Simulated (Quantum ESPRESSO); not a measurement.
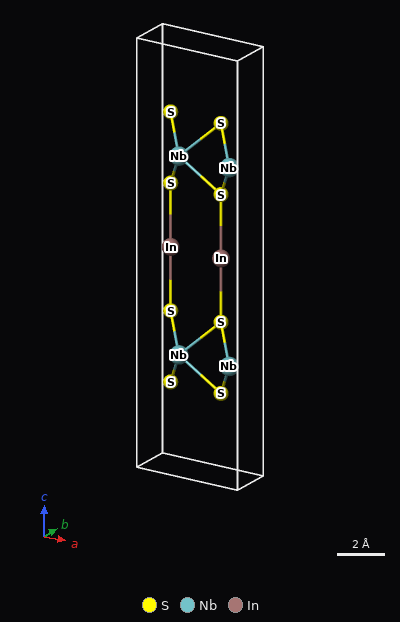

The structure as given in the input (ball-and-stick view of the 2 × 1 repeat of the cell, with the vacuum cut short, seen slightly off an axis). Near neighbours in the crystal (not all of them lie inside the picture): S has 3 Nb at 2.48 Å; Nb has 6 S at 2.48 Å; S has 1 In at 2.81 Å and 3 Nb at 2.48 Å; In has 2 S at 2.81 Å.

# Workfunction calculation, with input and output: Nb2InS4 (part 1 of 2)

System: Nb2InS4 (slab, 7 atoms in the cell).
Method: Kohn-Sham DFT of a periodic cell, PBE, PseudoDojo 0.4.1 SR PBE standard, no spin polarisation (Quantum ESPRESSO 7.5).

The structure derives from a Materials Project entry.

## What the program printed
```
This program is part of the open-source Quantum ESPRESSO suite
     for quantum simulation of materials; please cite
         "P. Giannozzi et al., J. Phys.:Condens. Matter 21 395502 (2009);
         "P. Giannozzi et al., J. Phys.:Condens. Matter 29 465901 (2017);
         "P. Giannozzi et al., J. Chem. Phys. 152 154105 (2020);
          URL
     in publications or presentations arising from this work. More details at

     Message from routine setup:
     using ibrav=0 with symmetry is DISCOURAGED, use correct ibrav instead

     G-vector sticks info
     --------------------
     sticks:   dense  smooth     PW     G-vecs:    dense   smooth      PW
     Sum         913     913    253               175721   175721   27193

     Using Slab Decomposition

     bravais-lattice index     =            0
     lattice parameter (alat)  =       8.0000  a.u.
     unit-cell volume          =    1750.9831 (a.u.)^3
     number of atoms/cell      =            7
     number of atomic types    =            3
     number of electrons       =        63.00
     number of Kohn-Sham states=           42
     kinetic-energy cutoff     =      82.0000  Ry
     charge density cutoff     =     328.0000  Ry
     scf convergence threshold =      7.0E-09
     mixing beta               =       0.3000
     number of iterations used =            8  local-TF  mixing
     Exchange-correlation= PBE
                           (   1   4   3   4   0   0   0)

     celldm(1)=   8.000000  celldm(2)=   0.000000  celldm(3)=   0.000000
     celldm(4)=   0.000000  celldm(5)=   0.000000  celldm(6)=   0.000000

     crystal axes: (cart. coord. in units of alat)
               a(1) = (   0.788692   0.000000   0.000000 )
               a(2) = (  -0.394346   0.683027   0.000000 )
               a(3) = (   0.000000   0.000000   6.348440 )

     reciprocal axes: (cart. coord. in units 2 pi/alat)
               b(1) = (  1.267923  0.732036 -0.000000 )
               b(2) = (  0.000000  1.464071  0.000000 )
               b(3) = (  0.000000 -0.000000  0.157519 )

     PseudoPot. # 1 for S  read from file:
     S.upf
     Pseudo is Norm-conserving + core correction, Zval =  6.0
     Generated using ONCVPSP code by D. R. Hamann
     Using radial grid of 1146 points,  6 beta functions with:
                l(1) =   0
                l(2) =   0
                l(3) =   1
                l(4) =   1
                l(5) =   2
                l(6) =   2

     PseudoPot. # 2 for Nb read from file:
     Nb.upf
     Pseudo is Norm-conserving + core correction, Zval = 13.0
     Generated using ONCVPSP code by D. R. Hamann
     Using radial grid of 1680 points,  6 beta functions with:
                l(1) =   0
                l(2) =   0
                l(3) =   1
                l(4) =   1
                l(5) =   2
                l(6) =   2

     PseudoPot. # 3 for In read from file:
     In.upf
     Pseudo is Norm-conserving + core correction, Zval = 13.0
     Generated using ONCVPSP code by D. R. Hamann
     Using radial grid of 1964 points,  6 beta functions with:
                l(1) =   0
                l(2) =   0
                l(3) =   1
                l(4) =   1
                l(5) =   2
                l(6) =   2

     atomic species   valence    mass     pseudopotential
     S                 6.00    32.06000     S ( 1.00)
     Nb               13.00    92.90640     Nb( 1.00)
     In               13.00   114.81800     In( 1.00)

     12 Sym. Ops. (no inversion) found

   Cartesian axes

     site n.     atom                  positions (alat units)
         1        S      tau(   1) = (  -0.0000000   0.4553513   1.7716182  )
         2        Nb     tau(   2) = (   0.3943458   0.2276756   2.1412949  )
         3        S      tau(   3) = (  -0.0000000   0.4553513   2.5109715  )
         4        In     tau(   4) = (  -0.0000000   0.4553513   3.1742201  )
         5        S      tau(   5) = (  -0.0000000   0.4553513   3.8374686  )
         6        Nb     tau(   6) = (   0.3943458   0.2276756   4.2071453  )
         7        S      tau(   7) = (  -0.0000000   0.4553513   4.5768219  )

     number of k points=    12  Fermi-Dirac smearing, width (Ry)=  0.0037
                       cart. coord. in units 2pi/alat
        k(    1) = (   0.0000000   0.0000000   0.0000000), wk =   0.0246914
        k(    2) = (   0.0000000   0.1626746   0.0000000), wk =   0.1481481
        k(    3) = (   0.0000000   0.3253492   0.0000000), wk =   0.1481481
        k(    4) = (   0.0000000   0.4880237   0.0000000), wk =   0.1481481
        k(    5) = (   0.0000000   0.6506983   0.0000000), wk =   0.1481481
        k(    6) = (   0.1408803   0.2440119   0.0000000), wk =   0.1481481
        k(    7) = (   0.1408803   0.4066864   0.0000000), wk =   0.2962963
        k(    8) = (   0.1408803   0.5693610   0.0000000), wk =   0.2962963
        k(    9) = (   0.1408803   0.7320356   0.0000000), wk =   0.1481481
        k(   10) = (   0.2817606   0.4880237   0.0000000), wk =   0.1481481
        k(   11) = (   0.2817606   0.6506983   0.0000000), wk =   0.2962963
        k(   12) = (   0.4226410   0.7320356   0.0000000), wk =   0.0493827

     Dense  grid:   175721 G-vectors     FFT dimensions: (  40,  40, 300)

     Initial potential from superposition of free atoms

     starting charge      62.9913, renormalised to      63.0000

     negative rho (up, down):  1.017E-05 0.000E+00
     Starting wfcs are   45 randomized atomic wfcs

     Self-consistent Calculation

     iteration #  1     ecut=    82.00 Ry     beta= 0.30
     Davidson diagonalization with overlap
     ethr =  1.00E-02,  avg # of iterations =  3.8

     total energy              =    -470.92385030 Ry
     estimated scf accuracy    <       0.97933138 Ry

     iteration #  2     ecut=    82.00 Ry     beta= 0.30
     Davidson diagonalization with overlap
     ethr =  1.55E-03,  avg # of iterations =  1.3

     total energy              =    -470.78925709 Ry
     estimated scf accuracy    <       0.57075406 Ry

     iteration #  3     ecut=    82.00 Ry     beta= 0.30
     Davidson diagonalization with overlap
     ethr =  9.06E-04,  avg # of iterations =  2.0

     total energy              =    -470.84215920 Ry
     estimated scf accuracy    <       0.16240828 Ry

     iteration #  4     ecut=    82.00 Ry     beta= 0.30
     Davidson diagonalization with overlap
     ethr =  2.58E-04,  avg # of iterations =  1.9

     total energy              =    -470.83149590 Ry
     estimated scf accuracy    <       0.06595440 Ry

     iteration #  5     ecut=    82.00 Ry     beta= 0.30
     Davidson diagonalization with overlap
     ethr =  1.05E-04,  avg # of iterations =  3.0

     total energy              =    -470.84254497 Ry
     estimated scf accuracy    <       0.00650279 Ry

     iteration #  6     ecut=    82.00 Ry     beta= 0.30
     Davidson diagonalization with overlap
     ethr =  1.03E-05,  avg # of iterations =  5.4

     total energy              =    -470.84301338 Ry
     estimated scf accuracy    <       0.00127037 Ry

     iteration #  7     ecut=    82.00 Ry     beta= 0.30
     Davidson diagonalization with overlap
     ethr =  2.02E-06,  avg # of iterations =  5.0

     total energy              =    -470.84293124 Ry
     estimated scf accuracy    <       0.00106653 Ry

     iteration #  8     ecut=    82.00 Ry     beta= 0.30
     Davidson diagonalization with overlap
     ethr =  1.69E-06,  avg # of iterations =  1.2

     total energy              =    -470.84305080 Ry
     estimated scf accuracy    <       0.00015485 Ry

     iteration #  9     ecut=    82.00 Ry     beta= 0.30
     Davidson diagonalization with overlap
     ethr =  2.46E-07,  avg # of iterations =  2.0

     total energy              =    -470.84306479 Ry
     estimated scf accuracy    <       0.00005595 Ry

     iteration # 10     ecut=    82.00 Ry     beta= 0.30
     Davidson diagonalization with overlap
     ethr =  8.88E-08,  avg # of iterations =  1.3

     total energy              =    -470.84307681 Ry
     estimated scf accuracy    <       0.00004371 Ry

     iteration # 11     ecut=    82.00 Ry     beta= 0.30
     Davidson diagonalization with overlap
     ethr =  6.94E-08,  avg # of iterations =  3.0

     negative rho (up, down):  1.042E-04 0.000E+00

     total energy              =    -470.84307502 Ry
     estimated scf accuracy    <       0.00003244 Ry

     iteration # 12     ecut=    82.00 Ry     beta= 0.30
     Davidson diagonalization with overlap
     ethr =  5.15E-08,  avg # of iterations =  4.4

     negative rho (up, down):  2.596E-05 0.000E+00

     total energy              =    -470.84308038 Ry
     estimated scf accuracy    <       0.00000380 Ry

     iteration # 13     ecut=    82.00 Ry     beta= 0.30
     Davidson diagonalization with overlap
     ethr =  6.03E-09,  avg # of iterations =  3.3

     negative rho (up, down):  9.032E-05 0.000E+00

     total energy              =    -470.84308110 Ry
     estimated scf accuracy    <       0.00000049 Ry

     iteration # 14     ecut=    82.00 Ry     beta= 0.30
     Davidson diagonalization with overlap
     ethr =  7.76E-10,  avg # of iterations =  4.2

     negative rho (up, down):  1.933E-05 0.000E+00

     total energy              =    -470.84308078 Ry
     estimated scf accuracy    <       0.00000007 Ry

     iteration # 15     ecut=    82.00 Ry     beta= 0.30
     Davidson diagonalization with overlap
     ethr =  1.07E-10,  avg # of iterations =  3.5

     negative rho (up, down):  2.574E-06 0.000E+00

     total energy              =    -470.84308072 Ry
     estimated scf accuracy    <       0.00000005 Ry

     iteration # 16     ecut=    82.00 Ry     beta= 0.30
     Davidson diagonalization with overlap
     ethr =  7.82E-11,  avg # of iterations =  2.0

     End of self-consistent calculation

          k = 0.0000 0.0000 0.0000 ( 21837 PWs)   bands (ev):

   -52.3153 -52.3153 -28.4531 -28.4531 -28.2449 -28.2449 -28.2449 -28.2449
   -12.0313 -11.8738 -11.8738 -11.6749 -11.6749 -11.2464 -11.1713  -9.8824
    -9.8814  -4.8927  -3.0708  -2.1391   0.1398   0.1563   0.1563   0.1598
     0.1598   1.1877   1.1877   1.1915   1.1915   1.3543   2.9995   3.5149
     5.3070   5.3070   5.3355   5.3355   5.6548   5.6548   5.6587   5.6587
     6.0917   7.7594

          k = 0.0000 0.1627 0.0000 ( 21863 PWs)   bands (ev):

   -52.3112 -52.3112 -28.4438 -28.4438 -28.2897 -28.2897 -28.2549 -28.2549
   -12.0029 -11.8805 -11.8416 -11.6959 -11.6792 -11.1014 -11.0331  -9.8247
    -9.8217  -4.6954  -2.9033  -1.9583  -0.2580  -0.2564  -0.0496   0.2805
     0.2853   0.5487   0.9574   0.9603   1.1058   1.6491   2.9692   3.2811
     4.8144   5.2863   5.3592   5.3933   5.4506   5.4720   5.7904   5.7934
     6.6479   8.3250

          k = 0.0000 0.3253 0.0000 ( 21934 PWs)   bands (ev):

   -52.3008 -52.3008 -28.4201 -28.4201 -28.4015 -28.4015 -28.2799 -28.2799
   -11.9653 -11.8708 -11.7590 -11.7457 -11.6900 -10.7221 -10.6605  -9.6665
    -9.6598  -4.1212  -2.5286  -1.6233  -1.0916  -0.9940  -0.5420  -0.2476
     0.3062   0.3154   0.7771   0.7781   0.8741   1.4987   2.6046   2.6539
     4.4999   5.2306   5.2603   5.3665   5.5985   5.6604   6.3448   6.3698
     7.2608   7.4643

          k = 0.0000 0.4880 0.0000 ( 21946 PWs)   bands (ev):

   -52.2890 -52.2890 -28.5261 -28.5261 -28.3930 -28.3930 -28.3083 -28.3083
   -11.9843 -11.8069 -11.7992 -11.7022 -11.6630 -10.2655 -10.1990  -9.4527
    -9.4460  -3.2976  -2.4377  -2.0770  -1.6918  -1.1718  -1.0852  -0.6504
    -0.0967  -0.0887   0.6452   1.0941   1.1008   1.2325   2.2029   2.2222
     4.5784   4.9364   5.2746   5.2994   5.6338   6.0236   6.3636   6.7891
     6.8602   7.7471

          k = 0.0000 0.6507 0.0000 ( 21994 PWs)   bands (ev):

   -52.2813 -52.2813 -28.6058 -28.6058 -28.3752 -28.3752 -28.3267 -28.3267
   -12.0068 -11.8330 -11.7585 -11.7101 -11.5991  -9.9579  -9.8814  -9.2747
    -9.2716  -2.8632  -2.7488  -2.3162  -1.9241  -1.4856  -1.3456  -0.3456
    -0.3375  -0.3326   0.5022   1.1550   1.2926   1.3039   2.1048   2.2768
     2.7597   5.4914   5.5050   5.6665   5.9194   6.2067   6.7047   6.9526
     7.0882   8.0420

          k = 0.1409 0.2440 0.0000 ( 21937 PWs)   bands (ev):

   -52.3040 -52.3040 -28.4273 -28.4273 -28.3641 -28.3641 -28.2763 -28.2763
   -11.9591 -11.8908 -11.7839 -11.7293 -11.6884 -10.8391 -10.7767  -9.7163
    -9.7104  -4.3079  -2.6229  -1.6651  -0.8288  -0.8165  -0.3461   0.0540
     0.2212   0.2495   0.6006   0.6314   1.1631   1.6999   2.7631   2.8494
     4.4743   5.1372   5.2720   5.4054   5.4131   5.4417   6.2717   6.2904
     7.1535   8.6470

          k = 0.1409 0.4067 0.0000 ( 21938 PWs)   bands (ev):
```

Cost: the Quantum ESPRESSO run behind this needed 5.8 min (wall time) on one thread of Arm Neoverse V1. The host was shared with other jobs, which can slow a run.
